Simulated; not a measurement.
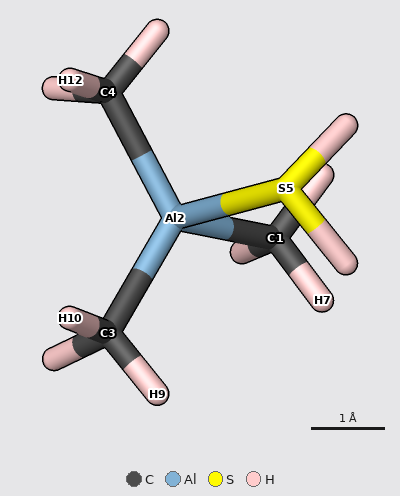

The starting structure (stick view, seen at an oblique angle; atoms are numbered from 1 in the order of the input). Sticks mark near contacts. Bond lengths as drawn: Al–C 1.97 Å, Al–S 2.60 Å, C–H 1.09 to 1.10 Å and H–S 1.34 Å.

Molecular dynamics, with input and output: C$_{3}$H$_{11}$AlS

System: C$_{3}$H$_{11}$AlS, SMILES [CH3][Al-]([CH3])([CH3])[SH2+].
Method: RKS r2SCAN-d4/6-31G*.

The geometry comes from this level: PBE0-D4/def2-TZVP. Figures and captions count atoms from 1; the log counts them from 0 in places.

## Log
```
Functional definition: r2SCAN
  name "r2SCAN"
  cite "Furness, Kaplan, Ning, Perdew & Sun, J. Phys. Chem. Lett. 11, 8208 (2020) doi:10.1021/acs.jpclett.0c02405"
  cite "Furness, Kaplan, Ning, Perdew & Sun, J. Phys. Chem. Lett. 11, 9248 (2020) doi:10.1021/acs.jpclett.0c03077"
  parent r2scan
  parameter k0 = 0.174
  parameter k1 = 0.065
  parameter a1 = 4.9479
  exchange = r2scan_x(k0 = k0, k1 = k1, a1 = a1)
  correlation = r2scan_c
1415 factors; their error is unknown
mean field evaluation 1: about -20703.2114 eV, gradient 8.1e1 eV
mean field evaluation 2: about -20667.9980 eV, gradient 1.2e2 eV
mean field evaluation 4: about -20718.6242 eV, gradient 6.5e0 eV
mean field evaluation 8: about -20718.7456 eV, gradient 2.3e-1 eV
mean field evaluation 16: about -20718.6745 eV, gradient 1.2e-4 eV
mean field -20718.67451073 eV, -761.3972446474 hartree, gradient 6.4e-5 eV, S^2 0.000000; 0 other end points of the search recorded, 0 dependent functions left out
the calculation of the forces begins
reference -20718.67452191 eV, -761.3972450584 hartree; 29, 29 occupied and 76, 76 virtual orbitals, 1415 factors
md step     0: t =     0.00 fs  T =   281.2 K  F+E_penalty+E_count = -20718.76669648 eV  E_kin = 0.581670 eV  (27 SCF iters)
these checks for a lower state are left out or cut short: starts, cluster_reference, orbital_swaps, neighbouring_geometries, increment
1415 factors; their error is unknown
mean field -20718.65990717 eV, -761.3967079763 hartree, gradient 2.1e-5 eV, S^2 0.000000; 0 other end points of the search recorded, 0 dependent functions left out
the calculation of the forces begins
reference -20718.65991835 eV, -761.3967083873 hartree; 29, 29 occupied and 76, 76 virtual orbitals, 1415 factors
md step     1: t =     0.50 fs  T =   269.2 K  F+E_penalty+E_count = -20718.75211506 eV  E_kin = 0.556695 eV  (28 SCF iters)
[... from here on the SCF iterations and repeated set-up lines of each step are left out, up to the last step ...]
md step     2: t =     1.00 fs  T =   243.6 K  F+E_penalty+E_count = -20718.72423080 eV  E_kin = 0.503789 eV  (28 SCF iters)
md step     3: t =     1.50 fs  T =   221.5 K  F+E_penalty+E_count = -20718.68944322 eV  E_kin = 0.458071 eV  (28 SCF iters)
md step     4: t =     2.00 fs  T =   206.8 K  F+E_penalty+E_count = -20718.65398090 eV  E_kin = 0.427667 eV  (28 SCF iters)
md step     5: t =     2.50 fs  T =   189.9 K  F+E_penalty+E_count = -20718.62192687 eV  E_kin = 0.392683 eV  (28 SCF iters)
md step     6: t =     3.00 fs  T =   176.7 K  F+E_penalty+E_count = -20718.59896000 eV  E_kin = 0.365363 eV  (28 SCF iters)
md step     7: t =     3.50 fs  T =   168.0 K  F+E_penalty+E_count = -20718.58602231 eV  E_kin = 0.347478 eV  (28 SCF iters)
md step     8: t =     4.00 fs  T =   168.5 K  F+E_penalty+E_count = -20718.57813938 eV  E_kin = 0.348574 eV  (28 SCF iters)
md step     9: t =     4.50 fs  T =   173.4 K  F+E_penalty+E_count = -20718.56949515 eV  E_kin = 0.358645 eV  (28 SCF iters)
md step    10: t =     5.00 fs  T =   164.7 K  F+E_penalty+E_count = -20718.55378468 eV  E_kin = 0.340542 eV  (29 SCF iters)
md step    11: t =     5.50 fs  T =   145.6 K  F+E_penalty+E_count = -20718.53032434 eV  E_kin = 0.301157 eV  (28 SCF iters)
md step    12: t =     6.00 fs  T =   128.5 K  F+E_penalty+E_count = -20718.50094065 eV  E_kin = 0.265774 eV  (29 SCF iters)
md step    13: t =     6.50 fs  T =   115.8 K  F+E_penalty+E_count = -20718.46953591 eV  E_kin = 0.239512 eV  (28 SCF iters)
md step    14: t =     7.00 fs  T =   103.3 K  F+E_penalty+E_count = -20718.44387910 eV  E_kin = 0.213731 eV  (29 SCF iters)
md step    15: t =     7.50 fs  T =   102.7 K  F+E_penalty+E_count = -20718.43137234 eV  E_kin = 0.212358 eV  (29 SCF iters)
md step    16: t =     8.00 fs  T =    99.0 K  F+E_penalty+E_count = -20718.43540322 eV  E_kin = 0.204811 eV  (28 SCF iters)
md step    17: t =     8.50 fs  T =   110.9 K  F+E_penalty+E_count = -20718.45720389 eV  E_kin = 0.229315 eV  (29 SCF iters)
md step    18: t =     9.00 fs  T =   141.1 K  F+E_penalty+E_count = -20718.49310069 eV  E_kin = 0.291777 eV  (28 SCF iters)
md step    19: t =     9.50 fs  T =   153.6 K  F+E_penalty+E_count = -20718.53504562 eV  E_kin = 0.317738 eV  (30 SCF iters)
md step    20: t =    10.00 fs  T =   174.5 K  F+E_penalty+E_count = -20718.57594828 eV  E_kin = 0.360932 eV  (28 SCF iters)
md step    21: t =    10.50 fs  T =   191.0 K  F+E_penalty+E_count = -20718.60956121 eV  E_kin = 0.394959 eV  (28 SCF iters)
md step    22: t =    11.00 fs  T =   195.7 K  F+E_penalty+E_count = -20718.62902037 eV  E_kin = 0.404838 eV  (29 SCF iters)
md step    23: t =    11.50 fs  T =   197.3 K  F+E_penalty+E_count = -20718.63269314 eV  E_kin = 0.408098 eV  (28 SCF iters)
md step    24: t =    12.00 fs  T =   197.0 K  F+E_penalty+E_count = -20718.62416478 eV  E_kin = 0.407399 eV  (28 SCF iters)
md step    25: t =    12.50 fs  T =   209.0 K  F+E_penalty+E_count = -20718.60835914 eV  E_kin = 0.432282 eV  (28 SCF iters)
md step    26: t =    13.00 fs  T =   203.2 K  F+E_penalty+E_count = -20718.59164473 eV  E_kin = 0.420317 eV  (28 SCF iters)
md step    27: t =    13.50 fs  T =   200.0 K  F+E_penalty+E_count = -20718.57803151 eV  E_kin = 0.413713 eV  (29 SCF iters)
md step    28: t =    14.00 fs  T =   211.0 K  F+E_penalty+E_count = -20718.56864725 eV  E_kin = 0.436389 eV  (28 SCF iters)
md step    29: t =    14.50 fs  T =   214.1 K  F+E_penalty+E_count = -20718.56347942 eV  E_kin = 0.442823 eV  (28 SCF iters)
md step    30: t =    15.00 fs  T =   215.9 K  F+E_penalty+E_count = -20718.55663372 eV  E_kin = 0.446573 eV  (28 SCF iters)
md step    31: t =    15.50 fs  T =   214.2 K  F+E_penalty+E_count = -20718.54194768 eV  E_kin = 0.443070 eV  (28 SCF iters)
md step    32: t =    16.00 fs  T =   213.7 K  F+E_penalty+E_count = -20718.51480917 eV  E_kin = 0.441974 eV  (28 SCF iters)
md step    33: t =    16.50 fs  T =   192.5 K  F+E_penalty+E_count = -20718.47603044 eV  E_kin = 0.398151 eV  (28 SCF iters)
md step    34: t =    17.00 fs  T =   173.0 K  F+E_penalty+E_count = -20718.43177379 eV  E_kin = 0.357694 eV  (28 SCF iters)
md step    35: t =    17.50 fs  T =   139.0 K  F+E_penalty+E_count = -20718.38621843 eV  E_kin = 0.287448 eV  (28 SCF iters)
md step    36: t =    18.00 fs  T =   118.1 K  F+E_penalty+E_count = -20718.34591444 eV  E_kin = 0.244301 eV  (28 SCF iters)
md step    37: t =    18.50 fs  T =   106.0 K  F+E_penalty+E_count = -20718.31768075 eV  E_kin = 0.219198 eV  (29 SCF iters)
md step    38: t =    19.00 fs  T =   101.8 K  F+E_penalty+E_count = -20718.30419745 eV  E_kin = 0.210566 eV  (29 SCF iters)
md step    39: t =    19.50 fs  T =   109.4 K  F+E_penalty+E_count = -20718.30505623 eV  E_kin = 0.226252 eV  (28 SCF iters)
md step    40: t =    20.00 fs  T =   107.7 K  F+E_penalty+E_count = -20718.31798278 eV  E_kin = 0.222732 eV  (29 SCF iters)
md step    41: t =    20.50 fs  T =   120.9 K  F+E_penalty+E_count = -20718.34137210 eV  E_kin = 0.250058 eV  (30 SCF iters)
md step    42: t =    21.00 fs  T =   130.3 K  F+E_penalty+E_count = -20718.37055533 eV  E_kin = 0.269421 eV  (28 SCF iters)
md step    43: t =    21.50 fs  T =   147.7 K  F+E_penalty+E_count = -20718.40052092 eV  E_kin = 0.305413 eV  (29 SCF iters)
md step    44: t =    22.00 fs  T =   158.2 K  F+E_penalty+E_count = -20718.42743512 eV  E_kin = 0.327229 eV  (29 SCF iters)
md step    45: t =    22.50 fs  T =   177.4 K  F+E_penalty+E_count = -20718.44842785 eV  E_kin = 0.366921 eV  (28 SCF iters)
md step    46: t =    23.00 fs  T =   187.4 K  F+E_penalty+E_count = -20718.46086440 eV  E_kin = 0.387657 eV  (28 SCF iters)
md step    47: t =    23.50 fs  T =   188.6 K  F+E_penalty+E_count = -20718.46593185 eV  E_kin = 0.390098 eV  (28 SCF iters)
md step    48: t =    24.00 fs  T =   193.5 K  F+E_penalty+E_count = -20718.47170449 eV  E_kin = 0.400157 eV  (28 SCF iters)
md step    49: t =    24.50 fs  T =   198.6 K  F+E_penalty+E_count = -20718.48514225 eV  E_kin = 0.410641 eV  (28 SCF iters)
these checks for a lower state are left out or cut short: starts, cluster_reference, orbital_swaps, neighbouring_geometries, increment
1415 factors; their error is unknown
mean field -20718.41414645 eV, -761.3876764365 hartree, gradient 2.2e-5 eV, S^2 0.000000; 0 other end points of the search recorded, 0 dependent functions left out
the calculation of the forces begins
reference -20718.41415765 eV, -761.3876768480 hartree; 29, 29 occupied and 76, 76 virtual orbitals, 1415 factors
1415 factors; their error is unknown
mean field evaluation 416: about -20715.5515 eV, gradient 2.8e1 eV
mean field -20718.41414645 eV, -761.3876764365 hartree, gradient 2.2e-5 eV, S^2 0.000000; 1 other end points of the search recorded, 0 dependent functions left out
the calculation of the forces begins
reference -20718.41415765 eV, -761.3876768480 hartree; 29, 29 occupied and 76, 76 virtual orbitals, 1415 factors
md step    50: t =    25.00 fs  T =   200.8 K  F+E_penalty+E_count = -20718.50562532 eV  E_kin = 0.415352 eV  (29 SCF iters)
```

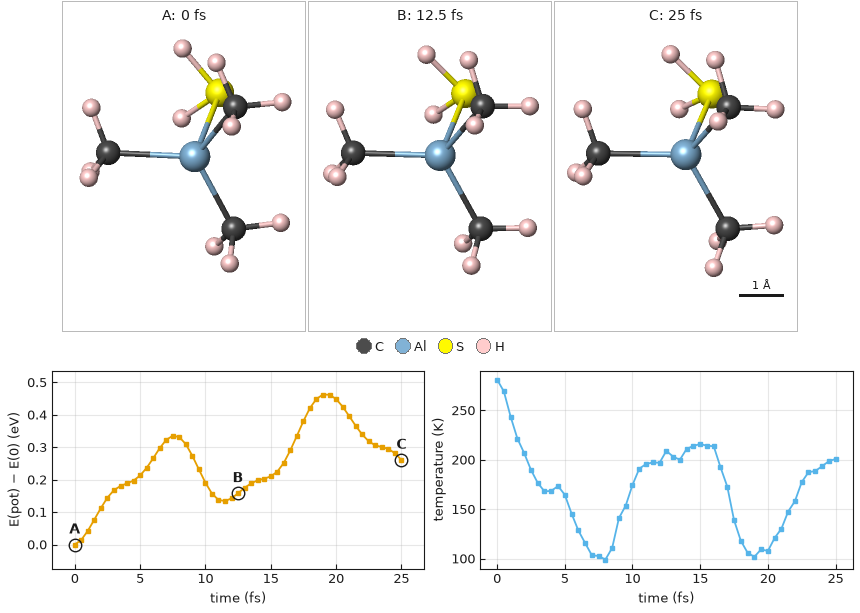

Frames of the molecular dynamics (ball-and-stick, seen at a tilt) above the curves, on which the letters mark them. The trajectory kept here has 51 frames over 25 fs. The temperature starts at 281 K, ranges from 99 to 281 K and averages 170 K over the second half. The potential energy ends 0.261 eV above its first value. After an unweighted best fit of the last frame on the first, the root-mean-square displacement is 0.17 Å, and H9 has moved furthest (0.29 Å).

```
Total energy: -20718.50563652 eV, -761.3910386345 hartree
Atom 0 at    -0.585913     1.300159    -1.353003 Å, force     0.355261    -0.338873     0.701147 eV/Å
Atom 1 at     0.151506    -0.101263    -0.139070 Å, force     1.134916     0.178656    -0.143644 eV/Å
Atom 2 at     1.945160     0.219554     0.734248 Å, force    -0.798851     1.552749    -0.589228 eV/Å
Atom 3 at    -0.278930    -2.020549    -0.484882 Å, force    -1.276086     0.866829    -0.670976 eV/Å
Atom 4 at    -1.236309     0.182635     1.920767 Å, force    -0.201100     0.227040     0.490194 eV/Å
Atom 5 at    -0.085492     1.197403    -2.308414 Å, force     0.345361     0.092984    -0.506170 eV/Å
Atom 6 at    -0.501326     2.345890    -1.034834 Å, force     0.079286    -0.011050     0.039476 eV/Å
Atom 7 at    -1.621824     1.095308    -1.562065 Å, force    -0.880124    -0.027072    -0.164733 eV/Å
Atom 8 at     1.955415     1.119363     1.376678 Å, force    -0.251153     0.128223    -0.148499 eV/Å
Atom 9 at     2.244402    -0.539498     1.409474 Å, force     0.560843    -1.331440     0.572952 eV/Å
Atom 10 at     2.746864     0.435195     0.013516 Å, force     0.047813    -0.356039    -0.038830 eV/Å
Atom 11 at     0.128351    -2.684459     0.245196 Å, force     0.344874    -0.653598     0.781133 eV/Å
Atom 12 at     0.102131    -2.347810    -1.455604 Å, force     0.283210     0.068268    -0.214796 eV/Å
Atom 13 at    -1.374077    -2.215506    -0.570079 Å, force     0.396856     0.004161     0.212959 eV/Å
Atom 14 at    -1.358389     1.485777     2.264196 Å, force     0.577430     0.004536     0.078221 eV/Å
Atom 15 at    -2.364379     0.354530     1.247744 Å, force    -0.718536    -0.405375    -0.399210 eV/Å
Dipole moment:    -0.564485     0.299563     0.395331 e Å
```

## Trajectory as extended XYZ (Å, eV, eV/Å), 6 of the 51 frames kept, from step=0 to step=50
```
16
Properties=species:S:1:pos:R:3:forces:R:3 step=0 time_fs=0.0 energy=-20718.76670 temperature=281.2
C    -0.4877    1.3006   -1.3347    0.0222  -0.0925   0.1170
Al    0.2132   -0.1282   -0.1667    0.0620  -0.0732   0.0091
C     1.9271    0.1819    0.7584   -0.1213  -0.0118  -0.0696
C    -0.3585   -1.9826   -0.5180    0.0357   0.1344   0.0164
S    -1.3087    0.2590    1.9018    0.0686  -0.0884   0.0291
H     0.0441    1.3013   -2.2936    0.0467   0.0226  -0.1219
H    -0.3576    2.3016   -0.9096    0.0060   0.1627   0.0206
H    -1.5497    1.1754   -1.5717   -0.1493   0.0157  -0.0656
H     2.0211    1.1975    1.1573    0.0533   0.1344   0.0665
H     2.0969   -0.5167    1.5840    0.0487  -0.0808   0.1127
H     2.7614    0.0472    0.0598    0.1306  -0.0067  -0.0570
H    -0.1666   -2.6535    0.3256    0.0162  -0.1105   0.0952
H     0.1943   -2.3910   -1.3723    0.0467  -0.0864  -0.1037
H    -1.4207   -2.0630   -0.7722   -0.1438  -0.0518  -0.0442
H    -1.1615    1.5932    1.9628    0.0182   0.1419   0.0425
H    -2.4704    0.3547    1.2334   -0.1406  -0.0096  -0.0473
16
Properties=species:S:1:pos:R:3:forces:R:3 step=10 time_fs=5.0 energy=-20718.55379 temperature=164.7
C    -0.5140    1.3079   -1.3308    0.3360   0.4904  -0.4429
Al    0.1991   -0.1068   -0.1573    0.0758  -0.6421  -0.0252
C     1.9382    0.1889    0.7474   -0.7850   0.3173  -0.1375
C    -0.3589   -2.0184   -0.5179    0.4474   1.3771  -0.3229
S    -1.2960    0.2468    1.8999    0.2634  -0.6007   0.1402
H     0.0057    1.3037   -2.3153   -0.0376  -0.1095   0.3316
H    -0.3353    2.3358   -0.9417   -0.2723  -0.3636  -0.0875
H    -1.5738    1.1971   -1.6021   -0.0738   0.1182   0.1847
H     1.9409    1.1862    1.2053    0.2162   0.2117  -0.1508
H     2.0981   -0.5033    1.5827    0.4034  -0.2626  -0.3219
H     2.7052    0.1585   -0.0429    0.2787  -0.1490   0.5210
H    -0.0474   -2.6157    0.3377   -0.2375  -0.4599   0.0319
H     0.2009   -2.3358   -1.4154   -0.1119  -0.1802   0.2015
H    -1.4265   -2.0830   -0.7564   -0.0323  -0.3651   0.1894
H    -1.1157    1.5708    2.1001   -0.4752   0.0291  -0.3328
H    -2.3970    0.2249    1.1139    0.0046   0.5890   0.2213
16
Properties=species:S:1:pos:R:3:forces:R:3 step=20 time_fs=10.0 energy=-20718.57595 temperature=174.5
C    -0.5340    1.3229   -1.3284   -0.5267  -0.3587  -0.5923
Al    0.1818   -0.0941   -0.1509    0.2654  -0.6649   0.0177
C     1.9339    0.2014    0.7387   -0.3316  -0.1041   0.3310
C    -0.3437   -2.0212   -0.5231    0.3126   0.8968   0.3245
S    -1.2819    0.2323    1.9009   -0.0503  -0.4704   0.0116
H    -0.0050    1.2796   -2.2974   -0.0104  -0.0987   0.0467
H    -0.3732    2.3435   -0.9894   -0.0691   0.3671   0.2681
H    -1.6162    1.2078   -1.6012    0.6041   0.1101   0.2636
H     1.9464    1.1944    1.2112    0.1040   0.0720   0.0103
H     2.2034   -0.5323    1.5371   -0.0812   0.3017  -0.6005
H     2.7132    0.2197   -0.0298    0.3078  -0.1084   0.0742
H    -0.0023   -2.6503    0.3261   -0.2829   0.0160  -0.4784
H     0.1875   -2.3232   -1.4391    0.0215  -0.1727   0.1328
H    -1.4141   -2.1567   -0.7246   -0.0030  -0.2065   0.1462
H    -1.1624    1.5560    2.1925   -0.4470  -0.1852  -0.4612
H    -2.3554    0.2101    1.0557    0.1869   0.6061   0.5057
16
Properties=species:S:1:pos:R:3:forces:R:3 step=30 time_fs=15.0 energy=-20718.55663 temperature=215.9
C    -0.5557    1.3230   -1.3391    0.7822   0.3699   0.3680
Al    0.1613   -0.0924   -0.1524    0.8799  -0.4070   0.1236
C     1.9328    0.2120    0.7379    0.4617   0.6592  -0.8520
C    -0.3188   -2.0137   -0.5196   -0.6326   0.5008  -0.0775
S    -1.2622    0.2136    1.9027   -0.1190  -0.3325   0.2079
H    -0.0097    1.2333   -2.2922   -0.1043   0.1149  -0.0294
H    -0.4394    2.3770   -0.9997    0.0942  -0.4774  -0.0789
H    -1.5992    1.1883   -1.5604   -0.8273  -0.1395  -0.3005
H     1.9624    1.2115    1.2158   -0.0289  -0.2741   0.1384
H     2.3230   -0.5252    1.4295   -0.3410  -0.3557   0.6745
H     2.7896    0.2596    0.0300   -0.4436   0.1201  -0.2285
H    -0.0006   -2.7129    0.2364    0.5119  -0.2673   0.6902
H     0.1792   -2.3512   -1.4358   -0.0529   0.0500  -0.2279
H    -1.3932   -2.2515   -0.6207    0.0813   0.2385  -0.3123
H    -1.3189    1.5168    2.2061    0.2425   0.3132   0.0299
H    -2.3130    0.3385    1.0917   -0.5042  -0.1132  -0.1255
16
Properties=species:S:1:pos:R:3:forces:R:3 step=40 time_fs=20.0 energy=-20718.31798 temperature=107.7
C    -0.5772    1.3181   -1.3467   -0.6770  -0.6059  -0.1587
Al    0.1483   -0.0975   -0.1491    1.2206  -0.0404   0.1105
C     1.9362    0.2218    0.7311    0.9114  -0.4351   0.4850
C    -0.3004   -2.0063   -0.5076    0.4843  -1.3028   0.8426
S    -1.2436    0.1959    1.9096   -1.7658   0.9598  -0.4134
H    -0.0169    1.2031   -2.3015   -0.4051   0.1874   0.2061
H    -0.4830    2.3654   -1.0264    0.0712  -0.1065   0.0161
H    -1.6737    1.1199   -1.5527    0.9565   0.2503  -0.0678
H     1.9548    1.1759    1.2904   -0.0997  -0.1046   0.0359
H     2.3802   -0.5550    1.4339   -0.9727   0.5564  -0.4338
H     2.7998    0.3285    0.0482   -0.3546   0.1245  -0.3819
H     0.0712   -2.7846    0.2456   -0.0890   1.1908  -0.5095
H     0.1584   -2.3788   -1.4484   -0.2823   0.3567   0.0847
H    -1.3623   -2.2566   -0.5418   -0.3926   0.1267  -0.3954
H    -1.4347    1.5165    2.2134    0.8405  -0.2733   0.1926
H    -2.3722    0.4394    1.1349    0.5542  -0.8839   0.3867
16
Properties=species:S:1:pos:R:3:forces:R:3 step=50 time_fs=25.0 energy=-20718.50563 temperature=200.8
C    -0.5859    1.3002   -1.3530    0.3553  -0.3389   0.7011
Al    0.1515   -0.1013   -0.1391    1.1349   0.1787  -0.1436
C     1.9452    0.2196    0.7342   -0.7989   1.5527  -0.5892
C    -0.2789   -2.0205   -0.4849   -1.2761   0.8668  -0.6710
S    -1.2363    0.1826    1.9208   -0.2011   0.2270   0.4902
H    -0.0855    1.1974   -2.3084    0.3454   0.0930  -0.5062
H    -0.5013    2.3459   -1.0348    0.0793  -0.0111   0.0395
H    -1.6218    1.0953   -1.5621   -0.8801  -0.0271  -0.1647
H     1.9554    1.1194    1.3767   -0.2512   0.1282  -0.1485
H     2.2444   -0.5395    1.4095    0.5608  -1.3314   0.5730
H     2.7469    0.4352    0.0135    0.0478  -0.3560  -0.0388
H     0.1284   -2.6845    0.2452    0.3449  -0.6536   0.7811
H     0.1021   -2.3478   -1.4556    0.2832   0.0683  -0.2148
H    -1.3741   -2.2155   -0.5701    0.3969   0.0042   0.2130
H    -1.3584    1.4858    2.2642    0.5774   0.0045   0.0782
H    -2.3644    0.3545    1.2477   -0.7185  -0.4054  -0.3992
```

This output came from the following input.

## Input
```yaml
crystal:
  periodic: [false, false, false]
  atoms:
    - {symbol: C, position_ang: [-0.487703, 1.300617, -1.334698]}
    - {symbol: Al, position_ang: [0.213215, -0.128167, -0.166682]}
    - {symbol: C, position_ang: [1.927080, 0.181903, 0.758413]}
    - {symbol: C, position_ang: [-0.358473, -1.982629, -0.517960]}
    - {symbol: S, position_ang: [-1.308709, 0.258982, 1.901809]}
    - {symbol: H, position_ang: [0.044146, 1.301270, -2.293624]}
    - {symbol: H, position_ang: [-0.357560, 2.301615, -0.909604]}
    - {symbol: H, position_ang: [-1.549687, 1.175372, -1.571713]}
    - {symbol: H, position_ang: [2.021135, 1.197526, 1.157295]}
    - {symbol: H, position_ang: [2.096866, -0.516698, 1.583971]}
    - {symbol: H, position_ang: [2.761383, 0.047224, 0.059791]}
    - {symbol: H, position_ang: [-0.166603, -2.653510, 0.325583]}
    - {symbol: H, position_ang: [0.194342, -2.390957, -1.372337]}
    - {symbol: H, position_ang: [-1.420690, -2.063019, -0.772180]}
    - {symbol: H, position_ang: [-1.161540, 1.593158, 1.962818]}
    - {symbol: H, position_ang: [-2.470400, 0.354716, 1.233419]}
basis:
  gaussian: {orbitals: "6-31G*"}
hamiltonian: {xc: {name: r2SCAN}, dispersion: d4}
md: {timestep: 0.5 fs, n_steps: 50, ensemble: nvt_langevin, temperature: 300, initial_velocities: maxwell_boltzmann, friction: 0.01, seed: 229}
```

Run as:
```bash
dft run in.yaml --threads 4 --pin off --events-out ev --progress --plain --max-ram 11315MiB
```

## Results in brief

| quantity | value |
| --- | --- |
| outcome | finished |
| mean temperature over the second half | 170 K |
| trajectory | 50 steps, 25 fs |
| ensemble | nvt_langevin |
| temperature in the input | 300 K |
| time step | 0.5 fs |
| potential energy (last step) | −20718.5056 eV |
| mean-field energy (last step) | −20718.4142 eV |
| dispersion energy (last step) | −0.0915 eV |
| SCF solution under orbital rotations (last step) | stable |
| largest force (length of the vector) (last step) | 1.843 eV/Å |
| dipole moment (last step) | 3.61 D |
| hardware | 4 threads of Arm Neoverse V2, 23 GiB of memory available, shared host |
| wall time | 2.4 min (CPU time 9.4 min) |
| peak memory | 0.2 GiB |

So short a trajectory is not equilibrated. The logged temperature at the start can lie below the typed one, since it is counted over all degrees of freedom. The temperature stays far from the 300 K of the thermostat over the second half: the run isn't equilibrated.
